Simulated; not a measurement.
# Where the states of CaIn lie

CaIn in the cubic space group Pm3̄m, with a = 3.843 Å. Calculated with the LDA functional (a plane-wave cutoff of 420 eV and 10 × 10 × 10 k-points); the density of states was taken on 14 × 14 × 14 k-points. Zero is the Fermi level. Much of the empty weight without a curve is what the projection leaves unassigned; part of that should be Ca 3d, which it lacks.

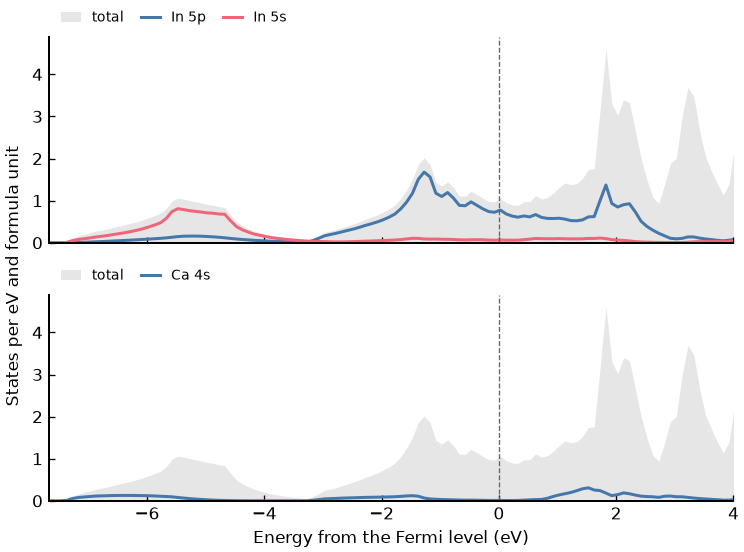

At the Fermi level lie 1.0 states per eV and formula unit, mainly In 5p (73 %). The highest peak of filled states in the plot, at about −1.3 eV, is mainly In 5p (81 %).

Spin–orbit coupling is left out; with In it would split and shift some states. The run says nothing on whether this crystal structure is the stable one.

Run time: 6.5 s on 2 threads of Arm Neoverse V1, shared host (SCF, fields at the nuclei and DOS, LDA, CaIn, 2 atoms, k-mesh 10×10×10, cutoff 420 eV, dense mesh 14×14×14).
